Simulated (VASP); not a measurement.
# The band structure of SnSe, by element

SnSe (space group Fm3̄m, No. 225); a = 6.020 Å. A TB-mBJ calculation with spin–orbit coupling by VASP (a plane-wave cutoff of 350 eV and 6 × 6 × 6 k-points). The size of the dots shows how much of each state lies on each element, as shares of the weight projected on atoms.

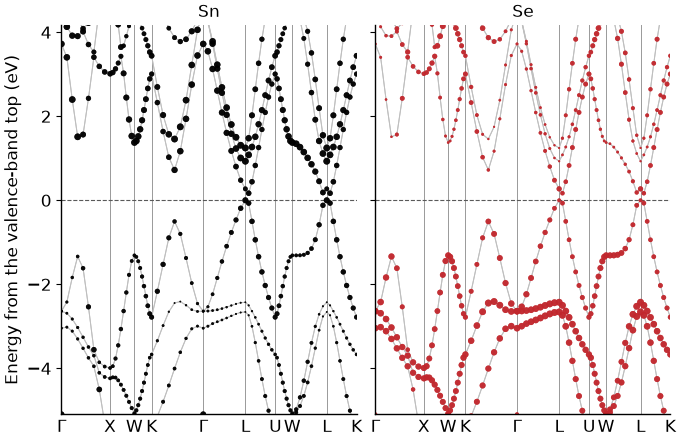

At the valence-band top, at L, 71 % of the weight lies on Sn and 29 % on Se. At the conduction-band bottom, between L and U (about 11 % of the way from L), 61 % of the weight lies on Sn and 39 % on Se. Along this path the valence-band top lies at L and the conduction-band bottom between L and U (about 11 % of the way from L). The gap between them is 0.17 eV and indirect; the smallest vertical gap is 0.24 eV, between L and U (about 11 % of the way from L).

Cost of the run (VASP, SCF and bands, TB-mBJ, spin-orbit, SnSe, 2 atoms, k-mesh 6×6×6, cutoff 350 eV): 66 s of wall time on 4 MPI ranks of Intel Xeon 6975P-C (Granite Rapids), shared host.
